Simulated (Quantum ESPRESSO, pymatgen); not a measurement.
# The cell of LaPt₅ by six functionals, against the measured one

LaPt₅ in the hexagonal space group P6/mmm, with a = 5.386 Å and c = 4.376 Å, as measured (Journal of the Less-Common Metals 147, 167 (1989)). The cell and the atoms were relaxed at zero pressure with six functionals in Quantum ESPRESSO.

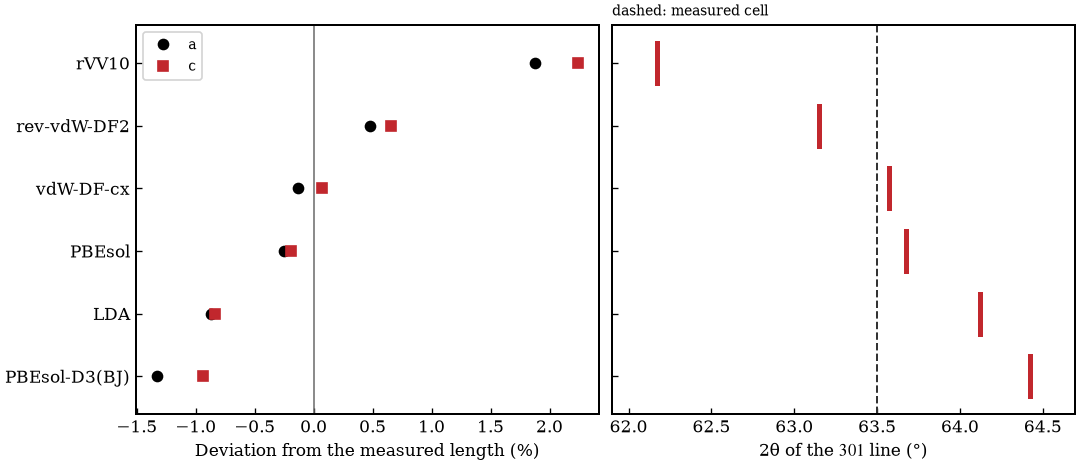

vdW-DF-cx comes closest to the measured volume (−0.2 %); PBEsol-D3(BJ) gives the smallest cell (−3.6 %) and rVV10 the largest (+6.1 %). The dispersion correction in PBEsol-D3(BJ) makes the cell's volume 2.9 % smaller than with PBEsol alone. In a powder pattern that matters: with Cu Kα radiation (1.5418 Å) the (301) line stands at 63.50° for the measured cell and between 62.17° and 64.42° for the computed ones. The computed cells leave out thermal expansion and zero-point motion, which usually make a real cell slightly larger; the temperature of the measurement isn't recorded.

```
   functional  a (Å)  c (Å)  volume (%)
     measured  5.386  4.376            
PBEsol-D3(BJ)  5.314  4.335        −3.6
          LDA  5.339  4.339        −2.6
       PBEsol  5.372  4.367        −0.7
    vdW-DF-cx  5.379  4.379        −0.2
  rev-vdW-DF2  5.412  4.405        +1.6
        rVV10  5.487  4.474        +6.1
```

What the underlying runs cost (LaPt5), on shared hosts:

| program | run | level | atoms | k-mesh | cutoff | hardware | wall time |
| --- | --- | --- | --- | --- | --- | --- | --- |
| pymatgen | X-ray powder pattern | – | – | – | – | 4 threads of Arm Neoverse V1 | 1.6 s |
| Quantum ESPRESSO's pw.x | cell relaxation | PBEsol | 6 | 7×7×8 | 544.2 eV | 4 MPI ranks of Arm Neoverse V1 | 4.9 min |
| Quantum ESPRESSO's pw.x | cell relaxation | LDA | 6 | 7×7×8 | 544.2 eV | 4 MPI ranks of Arm Neoverse V1 | 5.6 min |
| Quantum ESPRESSO's pw.x | cell relaxation | PBEsol-D3(BJ) | 6 | 7×7×8 | 544.2 eV | 4 MPI ranks of Arm Neoverse V1 | 5.8 min |
| Quantum ESPRESSO's pw.x | cell relaxation | vdW-DF-cx | 6 | 7×7×8 | 544.2 eV | 4 MPI ranks of Arm Neoverse V1 | 5.4 min |
| Quantum ESPRESSO's pw.x | cell relaxation | rVV10 | 6 | 7×7×8 | 544.2 eV | 4 MPI ranks of Arm Neoverse V1 | 6.9 min |
| Quantum ESPRESSO's pw.x | cell relaxation | rev-vdW-DF2 | 6 | 7×7×8 | 544.2 eV | 4 MPI ranks of Arm Neoverse V1 | 6.8 min |

[This study's Quantum ESPRESSO runs used version 7.5.]
